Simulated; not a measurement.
# AlN (F-43m): refractive index against wavelength

The refractive index of AlN (F-43m) below the direct gap (4.19 eV on the mesh) is read from one computed spectrum, n = √(Re ε).

Symmetry: F-43m, No. 216, cubic system. The conventional cell has a = 4.368 Å, b = 4.368 Å, c = 4.368 Å, α = 90.00°, β = 90.00°, γ = 90.00°. Al on site a is surrounded by 4 N at 1.89 Å. Around N on site d lie 4 Al at 1.89 Å.

Method: PBE, independent particles, k-mesh 10×10×10 with interpolation inside its cells, Gaussian parameter 0.1 eV.

Launch of the response step: `dft run input.yaml --threads 4 --pin off --max-ram 8192MiB --backend cpu --events-out ev --progress --plain --runs-dir out`. The run took 2 s, on 4 threads of Intel(R) Xeon(R) Platinum 8488C (Sapphire Rapids) (shared host).

| wavelength (nm) | photon energy E (eV) | n |
| --- | --- | --- |
| 1310 | 0.946 | 2.1858 |
| 1064 | 1.165 | 2.1920 |
| 850 | 1.459 | ? |
| 700 | 1.771 | 2.2170 |
| 633 | 1.959 | 2.2273 |
| 532 | 2.331 | 2.2520 |
| 450 | 2.755 | 2.2887 |

In the single-oscillator model n² − 1 = E₀E_d/(E₀² − E²), so 1/(n² − 1) = E₀/E_d − E²/(E₀E_d) is linear in E².

Working, on the rows shown:

| x = E² (eV²) | y = 1/(n² − 1) |
| --- | --- |
| 0.895757 | 0.26471 |
| 1.35784 | 0.262821 |
| 3.13716 | 0.255422 |
| 3.83641 | 0.25247 |
| 5.43137 | 0.245609 |
| 7.59115 | 0.235952 |

Means: x̄ = 3.7083, ȳ = 0.25283. Σ(x − x̄)(y − ȳ) = -0.1364, Σ(x − x̄)² = 31.82. Slope = -0.1364 / 31.82 = -0.004286; intercept = ȳ − slope · x̄ = 0.26873. Turned back into n, the line misses the rows shown by at most 0.00093.

Problem. Fill in the last column of the withheld row.

Solution. At x = 2.1276 the line gives y = 0.25961, that is 2.2027. The run gave 2.2026, so the interpolation is off by 0.00012, 0.1 % of the range in the table.

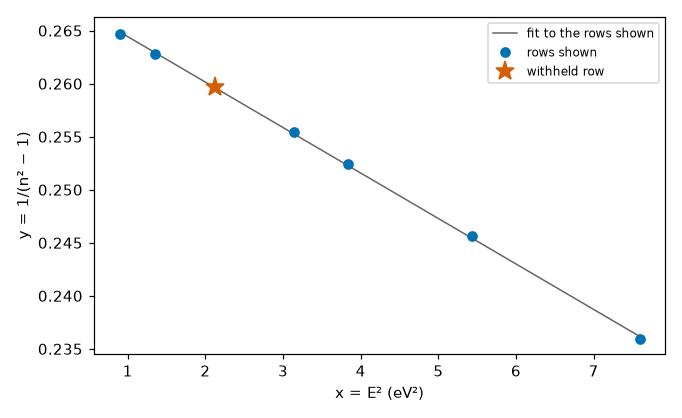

Refitted with all rows, the slope is -0.004288 and the intercept 0.26874. These give E₀ = √(intercept/−slope) = 7.92 eV and E_d = E₀/intercept = 29.5 eV; E₀ is 1.9 times the direct gap. The electronic limit at long wavelengths, without lattice vibrations, is n = √(1 + 1/intercept) = 2.173. Excitons are left out and so are local fields; PBE gaps are as a rule too small.
